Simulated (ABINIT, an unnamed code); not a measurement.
# KIO3 (R3): G0W0 with ABINIT, start to end, part 2 of 3

How does a plane-wave GW calculation on KIO3 (R3) run from the first input to the gap?

ABINIT 10.8.3; PBEsol and many-body steps on it, plane waves. Known limits of the many-body steps: not at the basis limit; no spin-orbit coupling; coarse k mesh.

So far. Step 2 (Ground state): The gap is direct, at (0.500, 0.500, 0.500).

### Step 3. Bands along the symmetry lines

Level of this step: DFT, PBEsol, plane waves, norm-conserving pseudopotentials (ABINIT).

The cheap functional maps the bands first; the places of the edges decide which points the dearer methods must see.

run.abi reads:

```
acell 3*1.0 Angstrom
rprim 
  3.155098949409 1.821597227778 2.678999402088
  -3.155098949409 1.821597227778 2.678999402088
  0.000000000000 -3.643194455506 2.678999402123
ntypat 3
znucl 19 53 8
natom 5
typat 1 2 3 3 3
xred 
  0.505789000000 0.505789000000 0.505789000000
  0.004742000000 0.004742000000 0.004742000000
  0.599984000000 0.035378000000 0.057337000000
  0.035378000000 0.057337000000 0.599984000000
  0.057337000000 0.599984000000 0.035378000000
pp_dirpath "pseudos"
pseudos "K.upf, I.upf, O.upf"
ecut 36
iscf -2
irdden 1
kptopt 0
nkpt 59
kpt 
  0.00000000 0.00000000 0.00000000
  0.06250000 0.06250000 0.06250000
  0.12500000 0.12500000 0.12500000
  0.18750000 0.18750000 0.18750000
  0.25000000 0.25000000 0.25000000
  0.31250000 0.31250000 0.31250000
  0.37500000 0.37500000 0.37500000
  0.43750000 0.43750000 0.43750000
  0.50000000 0.50000000 0.50000000
  0.50313851 0.49686149 0.50000000
  0.50627702 0.49372298 0.50000000
  0.50941553 0.49058447 0.50000000
  0.51255404 0.48744596 0.50000000
  0.51569255 0.48430745 0.50000000
  0.51883106 0.48116894 0.50000000
  0.52196957 0.47803043 0.50000000
  0.52510808 0.47489192 0.50000000
  0.50000000 -0.47489192 0.47489192
  0.50000000 -0.41553043 0.41553043
  0.50000000 -0.35616894 0.35616894
  0.50000000 -0.29680745 0.29680745
  0.50000000 -0.23744596 0.23744596
  0.50000000 -0.17808447 0.17808447
  0.50000000 -0.11872298 0.11872298
  0.50000000 -0.05936149 0.05936149
  0.50000000 0.00000000 0.00000000
  0.43750000 0.00000000 0.00000000
  0.37500000 0.00000000 0.00000000
  0.31250000 0.00000000 0.00000000
  0.25000000 0.00000000 0.00000000
  0.18750000 0.00000000 0.00000000
  0.12500000 0.00000000 0.00000000
  0.06250000 0.00000000 0.00000000
  0.00000000 0.00000000 0.00000000
  0.06093075 -0.06093075 0.00000000
  0.12186149 -0.12186149 0.00000000
  0.18279223 -0.18279223 0.00000000
  0.24372298 -0.24372298 0.00000000
  0.30465372 -0.30465372 0.00000000
  0.36558447 -0.36558447 0.00000000
  0.42651522 -0.42651522 0.00000000
  0.48744596 -0.48744596 -0.00000000
  0.51255404 0.00000000 0.48744596
  0.51098478 0.00000000 0.48901522
  0.50941553 0.00000000 0.49058447
  0.50784628 0.00000000 0.49215372
  0.50627702 0.00000000 0.49372298
  0.50470777 0.00000000 0.49529224
  0.50313851 0.00000000 0.49686149
  0.50156926 0.00000000 0.49843075
  0.50000000 0.00000000 0.50000000
  0.43750000 0.00000000 0.43750000
  0.37500000 0.00000000 0.37500000
  0.31250000 0.00000000 0.31250000
  0.25000000 0.00000000 0.25000000
  0.18750000 0.00000000 0.18750000
  0.12500000 0.00000000 0.12500000
  0.06250000 0.00000000 0.06250000
  0.00000000 0.00000000 0.00000000
istwfk *1
nband 24
nbdbuf 2
tolwfr 1e-08
nstep 40
prtwf 0
prtvol 0
indata_prefix "in"
outdata_prefix "out"
tmpdata_prefix "tmp"
```

Started as:

```console
OMP_NUM_THREADS=1 mpirun -n 4 abinit run.abi > log
```

Numbers of over 12 decimals in the logs are rounded to 6 here.

The log of the run:

```text
.Version 10.8.3 of ABINIT. v10.8.2 released Aug 2026.

 Symmetries : space group R3 (#146); Bravais hR (rhombohedral)
[... echo of the input left out ...]
== DATASET  1 ==================================================================
-   mpi_nproc: 4, omp_nthreads: 1 (-1 if OMP is not activated)

--- !DatasetInfo
iteration_state: {dtset: 1, }
dimensions: {natom: 5, nkpt: 59, mband: 24, nsppol: 1, nspinor: 1, nspden: 1, mpw: 6466, }
cutoff_energies: {ecut:  36.0, pawecutdg:  -1.0, }
electrons: {nelect:   3.40000000E+01, charge:   0.00000000E+00, occopt:   1.00000000E+00, tsmear:   1.00000000E-02, }

 Real(R)+Recip(G) space primitive vectors, cartesian coordinates (Bohr,Bohr^-1):
 R(1)=  5.9622729  3.4423199  5.0625752  G(1)=  0.0838606  0.0484170  0.0658426
 R(2)= -5.9622729  3.4423199  5.0625752  G(2)= -0.0838606  0.0484170  0.0658426
 R(3)=  0.0000000 -6.8846397  5.0625752  G(3)=  0.0000000 -0.0968339  0.0658426
 Unit cell volume ucvol=  6.2342729E+02 bohr^3
 Angles (23,13,12)=  8.84851769E+01  8.84851769E+01  8.84851769E+01 degrees

 getcut: wavevector=  0.0000  0.0000  0.0000  ngfft=  48  48  48
         ecut(hartree)=     36.000   => boxcut(ratio)=   2.08007

--- Pseudopotential description ------------------------------------------------
- K Generated using ONCVPSP code by D. R. Hamann
- 19.00000   9.00000  180301                  znucl, zion, pspdat
12 -116133 2 -1 2250                          pspcod,pspxc,lmax,lloc,mmax
     nproj     2     2     2
  pspatm : epsatm=    8.32504554
         --- l  ekb(1:nproj) -->
             0   10.921326    0.816676
             1    4.431000    0.560368
             2   -3.384038   -1.043186
 pspatm: atomic psp has been read  and splines computed

- I Generated using ONCVPSP code by D. R. Hamann
- 53.00000   7.00000  180301                  znucl, zion, pspdat
12 -116133 2 -1 1182                          pspcod,pspxc,lmax,lloc,mmax
     nproj     2     2     2
  pspatm : epsatm=   18.14238455
         --- l  ekb(1:nproj) -->
[...]
pspatm: atomic psp has been read  and splines computed

- O Generated using ONCVPSP code by D. R. Hamann
-  8.00000   6.00000  180301                  znucl, zion, pspdat
12 -116133 2 -1 936                           pspcod,pspxc,lmax,lloc,mmax
     nproj     2     2     1
  pspatm : epsatm=    6.22910120
         --- l  ekb(1:nproj) -->
[...]
2   -1.335834
 pspatm: atomic psp has been read  and splines computed

--------------------------------------------------------------------------------

================================================================================
 prteigrs : about to open file out_EIG
 Non-SCF case, kpt    1 (  0.00000  0.00000  0.00000), residuals and eigenvalues=
  3.74E-09  6.38E-09  6.66E-09  8.27E-09  6.73E-09  3.28E-09  5.00E-09  4.95E-09
[...]
Non-SCF case, kpt   58 (  0.06250  0.00000  0.06250), residuals and eigenvalues=
[...]
Non-SCF case, kpt   59 (  0.00000  0.00000  0.00000), residuals and eigenvalues=
[...]
1.2361E-02  2.2161E-02  2.2519E-02  2.2519E-02  3.1971E-02  2.5146E-01
  3.0771E-01  3.0771E-01  3.2727E-01  3.4716E-01  3.4716E-01  3.9880E-01

--- !ResultsGS
iteration_state: {dtset: 1, }
comment   : Summary of ground state results
lattice_vectors:
- [  5.9622729,   3.4423199,   5.0625752, ]
- [ -5.9622729,   3.4423199,   5.0625752, ]
- [  0.0000000,  -6.8846397,   5.0625752, ]
lattice_lengths: [   8.54564,    8.54564,    8.54564, ]
lattice_angles: [ 88.485,  88.485,  88.485, ] # degrees, (23, 13, 12)
lattice_volume:   6.2342729E+02
convergence: {deltae:  0.000E+00, res2:  0.000E+00, residm:  9.983E-09, diffor:  0.000E+00, }
etotal    :  -9.23210202E+01
entropy   :   0.00000000E+00
fermie    :   7.03256829E-02
cartesian_stress_tensor: null
pressure_GPa: null
xred      :
- [  5.0579E-01,   5.0579E-01,   5.0579E-01,  K]
- [  4.7420E-03,   4.7420E-03,   4.7420E-03,  I]
- [  5.9998E-01,   3.5378E-02,   5.7337E-02,  O]
- [  3.5378E-02,   5.7337E-02,   5.9998E-01,  O]
- [  5.7337E-02,   5.9998E-01,   3.5378E-02,  O]
cartesian_forces: null
force_length_stats: {min: null, max: null, mean: null, }

 Integrated electronic density in atomic spheres:
 ------------------------------------------------
 Atom  Sphere_radius  Integrated_density
[...]
================================================================================

 ----iterations are completed or convergence reached----

 Mean square residual over all n,k,spin=   66.450E-10; max=  99.832E-10
 reduced coordinates (array xred) for    5 atoms
[...]
0.035378000000      0.057337000000      0.599984000000
       0.057337000000      0.599984000000      0.035378000000

 cartesian coordinates (angstrom) at end:
    1      0.000000     2.529e-11     4.065025
    2     -0.000000     2.4e-13     0.038111
    3      1.781388     0.948484     1.855740
    4     -0.069283    -2.016969     1.855740
    5     -1.712105     1.068485     1.855740
 length scales=  1.889726125908  1.889726125908  1.889726125908 bohr
              =  1.000000000000  1.000000000000  1.000000000000 angstroms
 prteigrs : about to open file out_EIG
 Eigenvalues (hartree) for nkpt=  59  k points:
 kpt#   1, nband= 24, wtk=  1.00000, kpt=  0.0000  0.0000  0.0000 (reduced coord)
[...]
kpt#   2, nband= 24, wtk=  1.00000, kpt=  0.0625  0.0625  0.0625 (reduced coord)
[...]
kpt#   3, nband= 24, wtk=  1.00000, kpt=  0.1250  0.1250  0.1250 (reduced coord)
[...]
kpt#  58, nband= 24, wtk=  1.00000, kpt=  0.0625  0.0000  0.0625 (reduced coord)
[...]
kpt#  59, nband= 24, wtk=  1.00000, kpt=  0.0000  0.0000  0.0000 (reduced coord)
[...]
-0.15651   -0.15651   -0.14885    0.01236    0.01236    0.02216    0.02252    0.02252
   0.03197    0.25146    0.30771    0.30771    0.32727    0.34716    0.34716    0.39880

== END DATASET(S) ==============================================================
================================================================================

 -outvars: echo values of variables after computation  --------
            nband          24
             nkpt          59
          spgroup         146
 [... the other variables as echoed above ...]

 Calculation completed.
```

This step gave:

| Item | Value |
| --- | --- |
| gap | 2.457 eV |
| k of the valence top | 0.5, 0.5, 0.5 |
| k of the conduction bottom | 0.5, 0.5, 0.5 |
| least direct gap | 2.457 eV |

The gap is 2.457 eV, as in the run before at this level.

The electronic bands at the labelled points (eV, zero at the top of the highest filled band):

| point | band 14 | band 15 | band 16 | band 17 | band 18 | band 19 | band 20 | band 21 |
| --- | --- | --- | --- | --- | --- | --- | --- | --- |
| Γ | -1.31 | -1.30 | -1.30 | -1.04 | 4.93 | 6.46 | 6.46 | 6.99 |
| T | -0.92 | -0.92 | -0.60 | 0.00 | 2.46 | 2.46 | 3.75 | 8.03 |
| H2 | -0.94 | -0.92 | -0.60 | -0.01 | 2.47 | 2.48 | 3.77 | 8.03 |
| jump to H0 | -0.94 | -0.92 | -0.60 | -0.01 | 2.47 | 2.48 | 3.77 | 8.03 |
| L | -1.47 | -1.34 | -1.14 | -1.06 | 3.92 | 6.08 | 6.24 | 7.23 |
| Γ | -1.31 | -1.30 | -1.30 | -1.04 | 4.93 | 6.46 | 6.46 | 6.99 |
| S0 | -1.40 | -1.36 | -0.70 | -0.53 | 3.10 | 3.74 | 5.93 | 7.91 |
| jump to S2 | -1.40 | -1.36 | -0.70 | -0.53 | 3.10 | 3.74 | 5.93 | 7.91 |
| F | -1.40 | -1.36 | -0.70 | -0.53 | 3.10 | 3.73 | 5.93 | 7.91 |
| Γ | -1.31 | -1.30 | -1.30 | -1.04 | 4.93 | 6.46 | 6.46 | 6.99 |

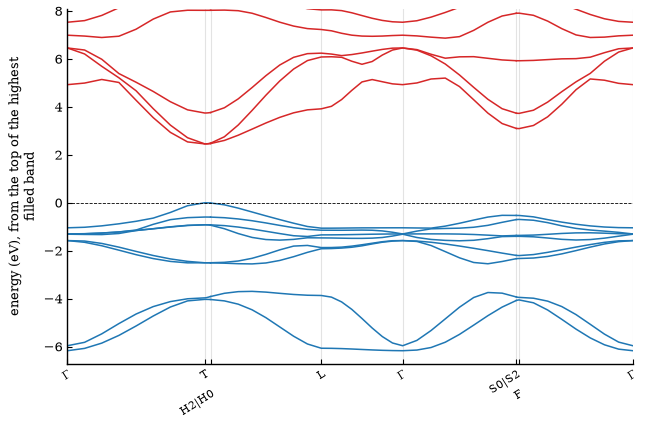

Electronic bands along the path; lines of filled and empty bands in two colours.

### Step 4. Empty states on the mesh, 2×2×2 mesh, 183 bands

The sums over transitions need many empty states on a uniform mesh; this step solves for them.

run.abi reads:

```
acell 3*1.0 Angstrom
rprim 
  3.155098949409 1.821597227778 2.678999402088
  -3.155098949409 1.821597227778 2.678999402088
  0.000000000000 -3.643194455506 2.678999402123
ntypat 3
znucl 19 53 8
natom 5
typat 1 2 3 3 3
xred 
  0.505789000000 0.505789000000 0.505789000000
  0.004742000000 0.004742000000 0.004742000000
  0.599984000000 0.035378000000 0.057337000000
  0.035378000000 0.057337000000 0.599984000000
  0.057337000000 0.599984000000 0.035378000000
pp_dirpath "pseudos"
pseudos "K.upf, I.upf, O.upf"
ecut 36
ngkpt 2 2 2
nshiftk 1
shiftk 0 0 0
kptopt 1
chksymbreak 0
iscf -2
irdden 1
istwfk *1
nband 183
nbdbuf 16
tolwfr 1e-09
nstep 60
prtvol 0
indata_prefix "in"
outdata_prefix "out"
tmpdata_prefix "tmp"
```

The log of the run:

```text
.Version 10.8.3 of ABINIT. v10.8.2 released Aug 2026.

 Symmetries : space group R3 (#146); Bravais hR (rhombohedral)
[... echo of the input left out ...]
== DATASET  1 ==================================================================
-   mpi_nproc: 4, omp_nthreads: 1 (-1 if OMP is not activated)

--- !DatasetInfo
iteration_state: {dtset: 1, }
dimensions: {natom: 5, nkpt: 4, mband: 183, nsppol: 1, nspinor: 1, nspden: 1, mpw: 6433, }
cutoff_energies: {ecut:  36.0, pawecutdg:  -1.0, }
electrons: {nelect:   3.40000000E+01, charge:   0.00000000E+00, occopt:   1.00000000E+00, tsmear:   1.00000000E-02, }

 Real(R)+Recip(G) space primitive vectors, cartesian coordinates (Bohr,Bohr^-1):
 R(1)=  5.9622729  3.4423199  5.0625752  G(1)=  0.0838606  0.0484170  0.0658426
 R(2)= -5.9622729  3.4423199  5.0625752  G(2)= -0.0838606  0.0484170  0.0658426
 R(3)=  0.0000000 -6.8846397  5.0625752  G(3)=  0.0000000 -0.0968339  0.0658426
 Unit cell volume ucvol=  6.2342729E+02 bohr^3
 Angles (23,13,12)=  8.84851769E+01  8.84851769E+01  8.84851769E+01 degrees

 getcut: wavevector=  0.0000  0.0000  0.0000  ngfft=  48  48  48
         ecut(hartree)=     36.000   => boxcut(ratio)=   2.08007

--- Pseudopotential description ------------------------------------------------
- K Generated using ONCVPSP code by D. R. Hamann
- 19.00000   9.00000  180301                  znucl, zion, pspdat
12 -116133 2 -1 2250                          pspcod,pspxc,lmax,lloc,mmax
     nproj     2     2     2
  pspatm : epsatm=    8.32504554
         --- l  ekb(1:nproj) -->
             0   10.921326    0.816676
             1    4.431000    0.560368
             2   -3.384038   -1.043186
 pspatm: atomic psp has been read  and splines computed

- I Generated using ONCVPSP code by D. R. Hamann
- 53.00000   7.00000  180301                  znucl, zion, pspdat
12 -116133 2 -1 1182                          pspcod,pspxc,lmax,lloc,mmax
     nproj     2     2     2
  pspatm : epsatm=   18.14238455
         --- l  ekb(1:nproj) -->
[...]
pspatm: atomic psp has been read  and splines computed

- O Generated using ONCVPSP code by D. R. Hamann
-  8.00000   6.00000  180301                  znucl, zion, pspdat
12 -116133 2 -1 936                           pspcod,pspxc,lmax,lloc,mmax
     nproj     2     2     1
  pspatm : epsatm=    6.22910120
         --- l  ekb(1:nproj) -->
[...]
2   -1.335834
 pspatm: atomic psp has been read  and splines computed

--------------------------------------------------------------------------------

================================================================================
 prteigrs : about to open file out_EIG
 Non-SCF case, kpt    1 (  0.00000  0.00000  0.00000), residuals and eigenvalues=
  2.15E-10  1.33E-10  1.78E-10  4.50E-10  5.24E-10  4.77E-10  7.38E-10  1.62E-10
  2.31E-10  6.14E-10  6.38E-10  3.77E-10  5.27E-10  7.67E-10  3.60E-10  7.05E-10
  5.60E-10  4.31E-10  2.75E-10  2.69E-10  3.66E-10  6.84E-10  8.25E-10  4.93E-10
[...]
1.31E-06  4.29E-06  1.41E-06  7.13E-05  1.62E-05  1.72E-04  1.17E-04
 -9.5836E-01 -6.6457E-01 -5.5324E-01 -5.5324E-01 -3.5395E-01 -3.5329E-01
 -3.5329E-01 -2.8117E-01 -1.5651E-01 -1.5651E-01 -1.4885E-01  1.2361E-02
  1.2361E-02  2.2161E-02  2.2519E-02  2.2519E-02  3.1971E-02  2.5146E-01
[...]
2.7774E+00  2.8071E+00  2.8505E+00  2.8505E+00  2.8557E+00  2.8604E+00
  2.8604E+00  2.8965E+00  2.9024E+00  2.9024E+00  2.9127E+00  2.9128E+00
[...]
prteigrs : prtvol=0 or 1, do not print more k-points.

--- !ResultsGS
iteration_state: {dtset: 1, }
comment   : Summary of ground state results
lattice_vectors:
- [  5.9622729,   3.4423199,   5.0625752, ]
- [ -5.9622729,   3.4423199,   5.0625752, ]
- [  0.0000000,  -6.8846397,   5.0625752, ]
lattice_lengths: [   8.54564,    8.54564,    8.54564, ]
lattice_angles: [ 88.485,  88.485,  88.485, ] # degrees, (23, 13, 12)
lattice_volume:   6.2342729E+02
convergence: {deltae:  0.000E+00, res2:  0.000E+00, residm:  9.831E-10, diffor:  0.000E+00, }
etotal    :  -9.23210202E+01
entropy   :   0.00000000E+00
fermie    :   7.03256829E-02
cartesian_stress_tensor: null
pressure_GPa: null
xred      :
- [  5.0579E-01,   5.0579E-01,   5.0579E-01,  K]
- [  4.7420E-03,   4.7420E-03,   4.7420E-03,  I]
- [  5.9998E-01,   3.5378E-02,   5.7337E-02,  O]
- [  3.5378E-02,   5.7337E-02,   5.9998E-01,  O]
- [  5.7337E-02,   5.9998E-01,   3.5378E-02,  O]
cartesian_forces: null
force_length_stats: {min: null, max: null, mean: null, }

 Integrated electronic density in atomic spheres:
 ------------------------------------------------
 Atom  Sphere_radius  Integrated_density
[...]
================================================================================

 ----iterations are completed or convergence reached----

 Mean square residual over all n,k,spin=   39.184E-11; max=  98.315E-11
 reduced coordinates (array xred) for    5 atoms
[...]
0.035378000000      0.057337000000      0.599984000000
       0.057337000000      0.599984000000      0.035378000000

 cartesian coordinates (angstrom) at end:
    1      0.000000     2.529e-11     4.065025
    2     -0.000000     2.4e-13     0.038111
    3      1.781388     0.948484     1.855740
    4     -0.069283    -2.016969     1.855740
    5     -1.712105     1.068485     1.855740
 length scales=  1.889726125908  1.889726125908  1.889726125908 bohr
              =  1.000000000000  1.000000000000  1.000000000000 angstroms
 prteigrs : about to open file out_EIG
 Eigenvalues (hartree) for nkpt=   4  k points:
 kpt#   1, nband=183, wtk=  0.12500, kpt=  0.0000  0.0000  0.0000 (reduced coord)
[...]
2.69963    2.71521    2.72294    2.72294    2.73724    2.73724    2.74827    2.75304
   2.77736    2.80709    2.85055    2.85055    2.85569    2.86044    2.86044    2.89647
   2.90239    2.90239    2.91273    2.91284    2.92340    2.95573    2.96758
 prteigrs : prtvol=0 or 1, do not print more k-points.

== END DATASET(S) ==============================================================
================================================================================

 -outvars: echo values of variables after computation  --------
            nband         183
             nkpt           4
          spgroup         146
 [... the other variables as echoed above ...]

 Calculation completed.
```

Numbers from this step:

```yaml
gap: 2.457 eV
k_of_the_valence_top: 0.5, 0.5, 0.5
k_of_the_conduction_bottom: 0.5, 0.5, 0.5
least_direct_gap: 2.457 eV
k_points_computed: 4
lowest_point_of_the_top_converged_band_above_the_valence_top: 72.8705 eV
```

On this mesh the gap is 2.457 eV.

(Part 2 of 3 ends here.)

[Paths, hosts, dates, memory and timing lines, banners, echoed tables and standing remarks are left out of the program output.]

[Logs are printed without paths, hosts, clocks, repeated set-up lines and the standing remarks that a program may print on its own settings, such as how far it seeks lower states.]

[Runs of the session that timed out or met a known fault of the program may be left out.]

[Hosts, paths, dates, database ids (printed as entryN), source tags and the programs' standing remarks are cut or masked in the printed files.]

[G0W0 gaps are taken among the corrected bands and points alone; a level outside them can change the order at an edge.]

[Where the unnamed code stands beside ABINIT at settings called matched, ABINIT's density can come from a denser mesh and the files from another edition; pairs whose starting gaps differed by over 0.03 eV were left out, so agreement reads better than it is.]
